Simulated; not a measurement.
# Run report: CH4NaS (charge +1), single-point calculation

CH4NaS, charge +1, computed with RHF-CCSD(T), frozen core/def2-TZVPP.

The geometry comes from this level: PBE0-D4/def2-TZVP.

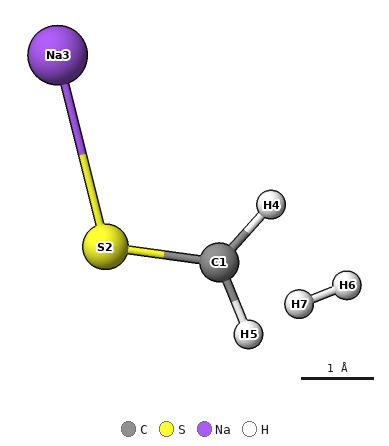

The structure (ball-and-stick view, seen at a tilt; atoms are numbered from 1 in the order of the input). Sticks mark near contacts.

## The input
```yaml
crystal:
  periodic: [false, false, false]
  atoms:
    - {symbol: C, position_ang: [-0.001779, 0.011973, -0.515270]}
    - {symbol: S, position_ang: [1.429039, -0.181854, 0.191248]}
    - {symbol: Na, position_ang: [1.557657, -2.550841, 1.610967]}
    - {symbol: H, position_ang: [-0.818249, -0.702327, -0.443341]}
    - {symbol: H, position_ang: [-0.194616, 0.903128, -1.109456]}
    - {symbol: H, position_ang: [-2.563953, 1.396067, 0.804637]}
    - {symbol: H, position_ang: [-1.991866, 1.731979, 1.148200]}
basis:
  gaussian: {orbitals: def2-TZVPP}
total_charge: 1
correlation: {method: ccsd_t}
```

Command:
```bash
dft run in.yaml --threads 2 --pin off --events-out ev --progress --plain --max-ram 4352MiB
```

## Log
```
Functional definition: HF
  name "HF"
  cite "Fock, Z. Phys. 61, 126 (1930) doi:10.1007/BF01340294"
  parent pbe
  exchange = exact_x
  correlation = 0
1014 factors; integrals over basis functions are off by at most 8.7e-4 eV
mean field evaluation 1: about -16307.9565 eV, gradient 2.7e1 eV
mean field evaluation 2: about -16308.0961 eV, gradient 2.7e1 eV
mean field evaluation 4: about -16310.0542 eV, gradient 2.9e0 eV
mean field evaluation 8: about -16310.0922 eV, gradient 2.9e-1 eV
mean field evaluation 16: about -16310.0931 eV, gradient 2.0e-6 eV
mean field evaluation 32: about -16296.9148 eV, gradient 4.6e1 eV
mean field -16310.09314454 eV, -599.3848676838 hartree, gradient 2.0e-6 eV, S^2 0.000000; 1 other end points of the search recorded, 0 dependent functions left out; unrestricted orbitals would lower it
7 core orbitals not correlated: weight in the atoms' cores, before any rotation towards them, 1.000 or more for the frozen orbitals, at most 0.000 for the correlated occupied ones
reference -16310.09314454 eV, -599.3848676838 hartree; 11, 11 occupied and 143, 143 virtual orbitals, 1014 factors
second order -14.27988616 eV of doubles, -0.00000000 eV of singles
cycle   1  -14.85233603 eV  change   -5.7e-1 eV  update   9.0e-2
cycle   2  -15.23316953 eV  change   -3.8e-1 eV  update   2.9e-2
cycle   3  -15.32930624 eV  change   -9.6e-2 eV  update   1.8e-2
cycle   4  -15.32184751 eV  change    7.5e-3 eV  update   6.1e-3
cycle   5  -15.32171217 eV  change    1.4e-4 eV  update   2.7e-3
cycle   6  -15.32181160 eV  change   -9.9e-5 eV  update   6.9e-4
cycle   7  -15.32182134 eV  change   -9.7e-6 eV  update   1.8e-4
cycle   8  -15.32185209 eV  change   -3.1e-5 eV  update   7.0e-5
cycle   9  -15.32185324 eV  change   -1.2e-6 eV  update   2.2e-5
perturbative correction -0.55306234 eV, -0.0203246659 hartree
Total energy: -16325.96806012 eV, -599.9682600710 hartree
```

## Results in brief

| quantity | value |
| --- | --- |
| outcome | converged |
| total energy | −16325.9681 eV |
| mean-field energy | −16310.0931 eV |
| CCSD correlation | −15.3219 eV |
| (T) correction | −0.5531 eV |
| T1 diagnostic | 0.015 |
| SCF solution under orbital rotations | stable within restricted orbitals |
| hardware | 2 threads of Arm Neoverse V1, 23 GiB of memory available, shared host |
| wall time | 29 s (CPU time 56 s) |
| peak memory | 1.2 GiB |
